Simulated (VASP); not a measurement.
# Fe2P2O7: magnetic orders, part 2 of 5

Is Fe2P2O7 a ferromagnet or an antiferromagnet at this level? The start is a cell from a database of measured crystal structures.

VASP 6.6.1, plane waves and PAW; the level of theory is named at each step.

So far. Step 2 (Relax in the ferromagnetic state): The run used up its steps with a largest force of 0.04 eV/Å at its last finished step, so it is continued.

**3. Going on with the relaxation**

Level of this step: LDA, DFT+U (Fe d 2 eV), spin-polarised from a ferromagnetic start; plane waves and PAW (Fe, P, O) (VASP).

The relaxation goes on from its last finished geometry.

INCAR

```
SYSTEM = Fe2P2O7
PREC = Normal
ENCUT = 480
EDIFF = 1E-05
NELM = 120
ISMEAR = 0
SIGMA = 0.05
LREAL = .FALSE.
ALGO = Normal
GGA = CA
NBANDS = 54
ISPIN = 2
MAGMOM = 3 3 0 0 0 0 0 0 0 0 0
LDAU = .TRUE.
LDAUTYPE = 2
LDAUL = 2 -1 -1
LDAUU = 2 0 0
LDAUJ = 0 0 0
LDAUPRINT = 1
LASPH = .TRUE.
LMAXMIX = 4
LORBIT = 11
LWAVE = .FALSE.
LCHARG = .FALSE.
KPAR = 2
IBRION = 1
NSW = 30
ISIF = 3
EDIFFG = -0.02
POTIM = 0.3
```

POSCAR

```
Fe2P2O7
1.0
    4.4489134325      0.0084984145      0.0221226106
   -0.8059238489      5.1040599135     -0.0087985872
   -0.7299356697     -1.4134001666      5.1249000490
Fe P O
2 2 7
Direct
    0.4844623481      0.3166347140      0.6964991114
    0.5155376519      0.6833652860      0.3035008886
    0.0928280289      0.7799421226      0.7829882163
    0.9071719711      0.2200578774      0.2170117837
    0.2821198369      0.6175334197      0.9214088235
    0.7178801631      0.3824665803      0.0785911765
    0.2804700996      0.9328412601      0.6278019637
    0.7195299004      0.0671587399      0.3721980363
    0.2146877754      0.3854686062      0.3754075748
    0.7853122246      0.6145313938      0.6245924252
    0.0000000000      0.0000000000      0.0000000000
```

KPOINTS

```
Automatic mesh
0
Gamma
4 4 3
0 0 0
```

The projector-augmented-wave data sets are Fe, P and O (LDA family, release 64).

Started as:

```
mpirun -np 2 vasp_std
```

Output:

```text
[... set-up lines as in an earlier step ...]
 entering main loop
       N       E                     dE             d eps       ncg     rms          rms(c)
DAV:   1     0.708798230504E+03    0.70880E+03   -0.29014E+04  5616   0.126E+03
DAV:   2    -0.469296759254E+01   -0.71349E+03   -0.64459E+03  5970   0.360E+02
DAV:   3    -0.952466575664E+02   -0.90554E+02   -0.85956E+02  6802   0.147E+02
DAV:   4    -0.986803588713E+02   -0.34337E+01   -0.33862E+01  7344   0.310E+01
DAV:   5    -0.987867501392E+02   -0.10639E+00   -0.10616E+00  6930   0.526E+00    0.410E+01
DAV:   6    -0.880197850763E+02    0.10767E+02   -0.48876E+01  8390   0.534E+01    0.326E+01
DAV:   7    -0.883362284962E+02   -0.31644E+00   -0.72736E+00  7900   0.290E+01    0.175E+01
DAV:   8    -0.883369801073E+02   -0.75161E-03   -0.63351E-01  8104   0.473E+00    0.869E+00
DAV:   9    -0.883062165005E+02    0.30764E-01   -0.12596E-01  8732   0.335E+00    0.243E+00
DAV:  10    -0.883171947986E+02   -0.10978E-01   -0.64392E-02  8776   0.166E+00    0.816E-01
DAV:  11    -0.883206025217E+02   -0.34077E-02   -0.14646E-02  8312   0.844E-01    0.659E-01
DAV:  12    -0.883249423461E+02   -0.43398E-02   -0.43417E-02  8322   0.125E+00    0.466E-01
DAV:  13    -0.883271332815E+02   -0.21909E-02   -0.29278E-02  8396   0.110E+00    0.294E-01
DAV:  14    -0.883280650969E+02   -0.93182E-03   -0.67219E-03  8572   0.551E-01    0.126E-01
DAV:  15    -0.883283354958E+02   -0.27040E-03   -0.16003E-03  8488   0.224E-01    0.878E-02
DAV:  16    -0.883284758393E+02   -0.14034E-03   -0.10832E-03  8288   0.187E-01    0.656E-02
DAV:  17    -0.883285427895E+02   -0.66950E-04   -0.76246E-04  7688   0.159E-01    0.372E-02
DAV:  18    -0.883285740251E+02   -0.31236E-04   -0.73814E-04  7720   0.154E-01    0.158E-02
DAV:  19    -0.883285780645E+02   -0.40394E-05   -0.28257E-05  4924   0.303E-02
   1 F= -.88328578E+02 E0= -.88328578E+02  d E =-.883286E+02  mag=     8.0000
 BRION: g(F)=  0.234E-03 g(S)=  0.638E-03
 bond charge predicted
       N       E                     dE             d eps       ncg     rms          rms(c)
DAV:   1    -0.883303586527E+02   -0.17846E-02   -0.62008E-02  6908   0.153E+00    0.378E-01
DAV:   2    -0.883289104837E+02    0.14482E-02   -0.42716E-03  7028   0.400E-01    0.179E-01
DAV:   3    -0.883288514241E+02    0.59060E-04   -0.46878E-04  7040   0.132E-01    0.991E-02
DAV:   4    -0.883288309633E+02    0.20461E-04   -0.17111E-05  5492   0.310E-02    0.456E-02
DAV:   5    -0.883288197082E+02    0.11255E-04   -0.27590E-05  5558   0.291E-02    0.122E-02
DAV:   6    -0.883288199262E+02   -0.21797E-06   -0.45833E-06  3348   0.150E-02
   2 F= -.88328820E+02 E0= -.88328820E+02  d E =-.241862E-03  mag=     8.0000
[...]
3 F= -.88328946E+02 E0= -.88328946E+02  d E =-.125836E-03  mag=     8.0000
 BRION: g(F)=  0.218E-03 g(S)=  0.670E-04 retain N=  2 mean eig= 3.63
 eig:   0.680  6.582
 bond charge predicted
       N       E                     dE             d eps       ncg     rms          rms(c)
DAV:   1    -0.883290144671E+02   -0.66434E-04   -0.53713E-03  5694   0.349E-01    0.634E-02
DAV:   2    -0.883290239942E+02   -0.95272E-05   -0.21664E-04  7360   0.789E-02    0.240E-02
DAV:   3    -0.883290194809E+02    0.45133E-05   -0.10089E-05  3858   0.222E-02
   4 F= -.88329019E+02 E0= -.88329019E+02  d E =-.737183E-04  mag=     8.0000
 BRION: g(F)=  0.327E-04 g(S)=  0.268E-04 retain N=  2 mean eig= 2.75
 eig:   0.356  5.139
 reached required accuracy - stopping structural energy minimisation
```

Run time: 3 min. Hardware: 2 MPI ranks of Intel Xeon Platinum 8259CL at 2.50GHz (Skylake/Cascade Lake), shared host; peak memory 0.56 GiB.

From OUTCAR (step 3):

```text
  LATTYP: Found a triclinic cell.
 ALAT       =     5.1673028038
 B/A-ratio  =     1.6056465975
 C/A-ratio  =     0.8609862285
 COS(alpha) =     0.0107347669
 COS(beta)  =     0.1540854958
 COS(gamma) =     0.7784009617

The static configuration has the point symmetry S_2 .

 Found     26 irreducible k-points:

   ENCUT  =  480.0 eV  35.28 Ry    5.94 a.u.   7.95  9.23  9.59*2*pi/ulx,y,z

   NELECT =      68.0000    total number of electrons

atom =   1  type =  1  l = 2

 onsite density matrix

spin component  1

  0.9823 -0.0033 -0.0185  0.0037 -0.0113
 -0.0033  0.9707 -0.0075 -0.0130 -0.0020
 -0.0185 -0.0075  0.9785  0.0142  0.0177
  0.0037 -0.0130  0.0142  0.9778  0.0006
 -0.0113 -0.0020  0.0177  0.0006  0.9667

spin component  2

  0.1508 -0.0178  0.1145 -0.0844 -0.1385
 -0.0178  0.0622 -0.0490 -0.0003  0.0189
  0.1145 -0.0490  0.5108 -0.2407 -0.2901
 -0.0844 -0.0003 -0.2407  0.2327  0.2014
 -0.1385  0.0189 -0.2901  0.2014  0.3096

 occupancies and eigenvectors

  o =  0.0433  v =  0.0000  0.0000  0.0000  0.0000  0.0000 -0.2752 -0.8481 -0.2727 -0.3399 -0.1228      0.0000  0.0000  0.0000  0.0000  0.0000  0.0000  0.0000  0.0000  0.0000  0.0000
  o =  0.0505  v =  0.0000  0.0000  0.0000  0.0000  0.0000 -0.4976  0.1029 -0.0752  0.4664 -0.7201      0.0000  0.0000  0.0000  0.0000  0.0000  0.0000  0.0000  0.0000  0.0000  0.0000
  o =  0.1000  v =  0.0000  0.0000  0.0000  0.0000  0.0000  0.5050 -0.4979  0.1955  0.6774 -0.0017      0.0000  0.0000  0.0000  0.0000  0.0000  0.0000  0.0000  0.0000  0.0000  0.0000
  o =  0.1499  v =  0.0000  0.0000  0.0000  0.0000  0.0000  0.6014  0.1380 -0.6334 -0.1653 -0.4368      0.0000  0.0000  0.0000  0.0000  0.0000  0.0000  0.0000  0.0000  0.0000  0.0000
  o =  0.9224  v =  0.0000  0.0000  0.0000  0.0000  0.0000 -0.2449  0.0560 -0.6933  0.4251  0.5249      0.0000  0.0000  0.0000  0.0000  0.0000  0.0000  0.0000  0.0000  0.0000  0.0000
  o =  0.9501  v = -0.2460 -0.0037 -0.6965  0.3739  0.5608  0.0000  0.0000  0.0000  0.0000  0.0000      0.0000  0.0000  0.0000  0.0000  0.0000  0.0000  0.0000  0.0000  0.0000  0.0000
  o =  0.9607  v =  0.5185  0.6703  0.2540  0.1699  0.4341  0.0000  0.0000  0.0000  0.0000  0.0000      0.0000  0.0000  0.0000  0.0000  0.0000  0.0000  0.0000  0.0000  0.0000  0.0000
  o =  0.9617  v =  0.3554 -0.5112  0.0339 -0.5465  0.5591  0.0000  0.0000  0.0000  0.0000  0.0000      0.0000  0.0000  0.0000  0.0000  0.0000  0.0000  0.0000  0.0000  0.0000  0.0000
  o =  0.9916  v =  0.5324 -0.5010  0.0493  0.6636 -0.1509  0.0000  0.0000  0.0000  0.0000  0.0000      0.0000  0.0000  0.0000  0.0000  0.0000  0.0000  0.0000  0.0000  0.0000  0.0000
  o =  1.0119  v = -0.5107 -0.1957  0.6684  0.3039  0.4022  0.0000  0.0000  0.0000  0.0000  0.0000      0.0000  0.0000  0.0000  0.0000  0.0000  0.0000  0.0000  0.0000  0.0000  0.0000

atom =   2  type =  1  l = 2

 onsite density matrix

spin component  1

spin component  2

 occupancies and eigenvectors

 E-fermi :   5.4823

 spin component 1
 k-point     1 :       0.0000    0.0000    0.0000
  band No.  band energies     occupation
    ...
     34       2.7325      1.00000
     35       2.8979      1.00000
     36       3.0492      1.00000
     37       3.1356      1.00000
     38       3.6626      1.00000
     39       7.6983      0.00000
     40      11.0466      0.00000
     41      11.1993      0.00000
     42      11.2444      0.00000
     43      11.7531      0.00000
    ...

 k-point     2 :       0.2500   -0.0000   -0.0000
  band No.  band energies     occupation
    ...
     34       2.9048      1.00000
     35       2.9458      1.00000
     36       3.1688      1.00000
     37       3.2609      1.00000
     38       3.9509      1.00000
     39       8.5904      0.00000
     40      11.0460      0.00000
     41      11.0988      0.00000
     42      11.4573      0.00000
     43      11.8365      0.00000
    ...

 k-point     3 :       0.5000   -0.0000   -0.0000
  band No.  band energies     occupation
    ...
     34       2.9434      1.00000
     35       2.9478      1.00000
     36       3.4408      1.00000
     37       3.5710      1.00000
     38       4.2172      1.00000
     39       9.9181      0.00000
     40      10.3425      0.00000
     41      11.4916      0.00000
     42      11.6185      0.00000
     43      12.1435      0.00000
    ...

 k-point     4 :       0.0000    0.2500    0.0000
  band No.  band energies     occupation
    ...
     34       2.8115      1.00000
     35       2.8257      1.00000
     36       3.0797      1.00000
     37       3.3019      1.00000
     38       3.7054      1.00000
     39       8.4644      0.00000
     40      10.8015      0.00000
     41      10.9808      0.00000
     42      11.2844      0.00000
     43      11.8556      0.00000
    ...

  Total       -0.0746202      0.0054087      0.0069739      0.0373963      0.0091352      0.0282107
  in kB       -1.0283596      0.0745387      0.0961090      0.5153667      0.1258946      0.3887782
  external PRESSURE =      -0.2859039 kB  Pullay stress =       0.0000000 kB

  energy-cutoff  :      480.00
  volume of cell :      116.26
      direct lattice vectors                 reciprocal lattice vectors
     4.445233893  0.009802234  0.022869761     0.224666996  0.035477107  0.041753869
    -0.803754160  5.101120366 -0.009483243    -0.000709983  0.196023855  0.053982503
    -0.728891519 -1.413431675  5.122934486    -0.001004271  0.000204490  0.195114154

 POSITION                                       TOTAL-FORCE (eV/Angst)
 -----------------------------------------------------------------------------------
      1.39086      0.63417      3.57698        -0.002058     -0.008970      0.005193
      1.52173      3.06332      1.55934         0.002058      0.008970     -0.005193
     -0.78490      2.87309      4.00579        -0.004745     -0.000242     -0.007769
      3.69749      0.82440      1.13053         0.004745      0.000242      0.007769
      0.08637      1.85060      4.72047         0.004443     -0.000897     -0.006732
      2.82621      1.84689      0.41585        -0.004443      0.000897      0.006732
      0.04010      3.87355      3.21307         0.005638     -0.011344     -0.010665
      2.87249     -0.17606      1.92326        -0.005638      0.011344      0.010665
      0.37130      1.43768      1.92431         0.004952     -0.002158     -0.000585
      2.54128      2.25981      3.21201        -0.004952      0.002158      0.000585
      0.00000     -0.00000     -0.00000        -0.000000      0.000000      0.000000
 -----------------------------------------------------------------------------------
    total drift:                                0.000000      0.000000     -0.000000

  FREE ENERGIE OF THE ION-ELECTRON SYSTEM (eV)
  ---------------------------------------------------
  free  energy   TOTEN  =       -88.3290194809 eV

  energy  without entropy=      -88.3290194809  energy(sigma->0) =      -88.32901948

 reached required accuracy - stopping structural energy minimisation

 total charge
# of ion       s       p       d       tot
------------------------------------------
    1        0.286   0.378   6.119   6.783
    2        0.286   0.378   6.119   6.783
    3        0.913   1.536   0.000   2.449
    4        0.913   1.536   0.000   2.449
    5        1.556   3.594   0.000   5.150
    6        1.556   3.594   0.000   5.150
    7        1.557   3.600   0.000   5.157
    8        1.557   3.600   0.000   5.157
    9        1.556   3.622   0.000   5.178
   10        1.556   3.622   0.000   5.178
   11        1.539   3.755   0.000   5.293
--------------------------------------------------
tot         13.274  29.214  12.238  54.725

 magnetization (x)
# of ion       s       p       d       tot
------------------------------------------
    1        0.016   0.021   3.607   3.644
    2        0.016   0.021   3.607   3.644
    3        0.005   0.014   0.000   0.019
    4        0.005   0.014   0.000   0.019
    5        0.010   0.059   0.000   0.069
    6        0.010   0.059   0.000   0.069
    7        0.008   0.058   0.000   0.067
    8        0.008   0.058   0.000   0.067
    9        0.011   0.058   0.000   0.069
   10        0.011   0.058   0.000   0.069
   11        0.002   0.009   0.000   0.011
--------------------------------------------------
tot          0.104   0.428   7.214   7.746

[... 3 parts as in an earlier step ...]

[... 11 further parts left out ...]
```

CONTCAR:

```
Fe2P2O7
   1.00000000000000
     4.4452338928275799    0.0098022343473782    0.0228697614554292
    -0.8037541596495831    5.1011203659837836   -0.0094832425151845
    -0.7288915192983881   -1.4134316751510989    5.1229344859630022
  Fe              P               O
     2     2     7
Direct
     0.4843319317567288    0.3164194366186651    0.6966524948264241
     0.5156680682432710    0.6835805633813350    0.3033475051735758
     0.0928446498137368    0.7799942828919540    0.7829621337535476
     0.9071553501862631    0.2200057171080459    0.2170378662464523
     0.2821569086472643    0.6175228077770356    0.9213215895298931
     0.7178430913527358    0.3824771922229644    0.0786784104701070
     0.2805885902103811    0.9327297318108561    0.6276664446798107
     0.7194114097896188    0.0672702681891439    0.3723335553201892
     0.2147719566005958    0.3854355529144833    0.3753819963111630
     0.7852280433994042    0.6145644470855166    0.6246180036888370
    -0.0000000000000000   -0.0000000000000000   -0.0000000000000000
```

The magnetic state follows from one typed start and may not be the lowest. The gap is read on the k-mesh alone, so it is an upper bound where the band edges lie off the mesh. The run keeps the 2 symmetry operations of its start, so it cannot find a distortion of lower symmetry.

Little changed from the start: no atom moved by 0.005 Å and no cell edge by 0.1 %.

A gap read on the k-mesh alone can miss the band edges.

Numbers from this step:

* electronic cycles: 32
* electrons: 68
* free energy (TOTEN): -88.3290 eV
* Fermi energy: 5.482 eV
* moment of the cell, from the last line of the log: 8 μB
* metallic: no
* gap on the k-mesh: 1.125 eV
* least direct gap on the k-mesh: 1.180 eV

Spin moment in the PAW sphere by atom:

```csv
atom,spin moment in the PAW sphere (μB)
Fe1,3.64
Fe2,3.64
P3,0.02
P4,0.02
O5,0.07
O6,0.07
O7,0.07
O8,0.07
O9,0.07
O10,0.07
O11,0.01
```

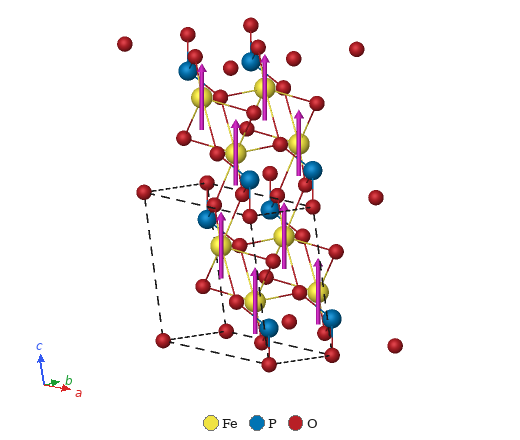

Spin moment in the PAW sphere as arrows, the longest 3.64 μB. Up and down stand for the sign. Arrows give size and sign along the axis of quantisation, drawn up and down the page. Bonds to atoms that aren't drawn are left out. 1×2×2 cells are drawn. Some periodic images of atoms are drawn too.

The run ended after 4 ionic steps, 0.000 eV below its first step, once forces and stress met EDIFFG = -0.02.

[end of part 2 of 5]

[Lines on the potential files, build, host, timing and source positions are cut from VASP's logs without a mark.]

[Logs are printed without paths, hosts, clocks, repeated set-up lines and the standing remarks that a program may print on its own settings, such as how far it seeks lower states.]

[Hosts, paths, dates, database ids (printed as entryN), source tags and the programs' standing remarks are cut or masked in the printed files.]

[Runs that stopped without an error message from VASP are left out.]

[In band tables of VASP the shares of atoms and orbitals are scaled to a sum of 1 inside the atoms' spheres.]
